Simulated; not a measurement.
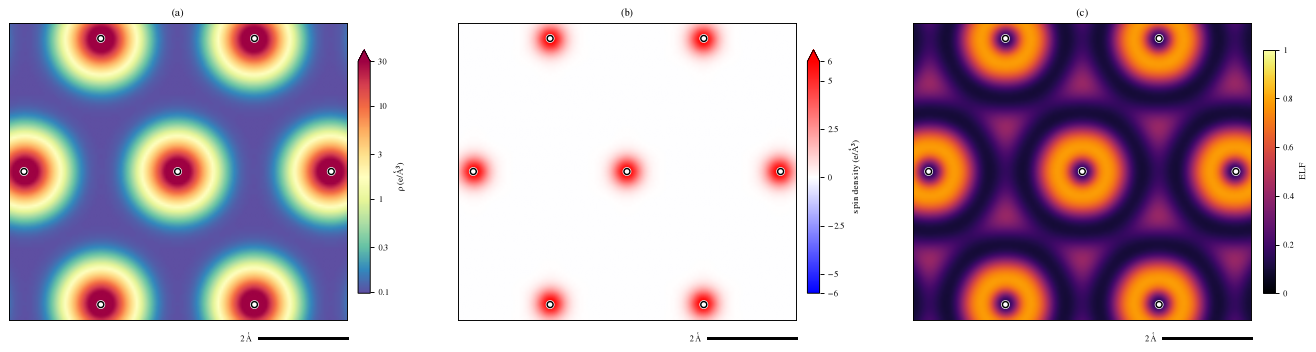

Figure. Tm. (a) valence charge density (pseudo); (b) magnetisation density (up minus down); (c) ELF on the (111) plane of the conventional cell. Circles mark the nuclei in the plane (Tm).

Space group Fm-3m; a structure from a database of computed crystals, not necessarily the ambient phase; computed pressure about 4 GPa in this cell; the SCF solution may not be the lowest one; no Hubbard U on the f states and no spin–orbit coupling; the program warned that a lower state may break the symmetry and an open shell was started evenly filled; spin-polarised.

Computed with an electronic-structure code Kohn-Sham DFT of a periodic cell, PBE, built-in PAW.

In a PAW calculation such maps are meaningful between the atoms, not at the nuclei.

```cif
data_structure
_symmetry_space_group_name_H-M 'P 1'
_symmetry_Int_Tables_number 1
_cell_length_a 4.9361
_cell_length_b 4.9361
_cell_length_c 4.9361
_cell_angle_alpha 90.000
_cell_angle_beta 90.000
_cell_angle_gamma 90.000
_cell_volume 120.26
loop_
_atom_site_label
_atom_site_type_symbol
_atom_site_fract_x
_atom_site_fract_y
_atom_site_fract_z
_atom_site_occupancy
Tm1 Tm 0.00000 0.00000 0.00000 1
Tm2 Tm 0.50000 0.50000 0.00000 1
Tm3 Tm 0.50000 0.00000 0.50000 1
Tm4 Tm 0.00000 0.50000 0.50000 1
```

Question: What does the map show?

Answer: The section cuts through Tm sites.
Tm–Tm (3.49 Å): ρ is about 0.1 e/Å³ halfway; the ELF is about 0.15 at the midpoint (no shared electron pair shows on this line).
Between the atoms the lowest density in this plane is 0.1 e/Å³.
The features right at Tm lie inside the PAW spheres, where the map follows smoothed inner orbitals and isn't to be read closely.
The spin density sits on Tm: +1.1 μB (×4) in one cell of 4 atoms: parallel moments, as they must be, since the calculation's own cell holds one magnetic site. The cell of the calculation (1 atoms) carries 1.0 μB of net spin moment.

The PBE single point behind this took 23 s on 2 threads of Arm Neoverse V1, with a peak memory of 0.36 GiB. Launch command: `dft run input.yaml --threads 2 --pin off --max-ram 5120MiB --backend cpu --events-out ev --progress --plain --runs-dir out`. The host was shared, so the time is rough. The program was a development build.
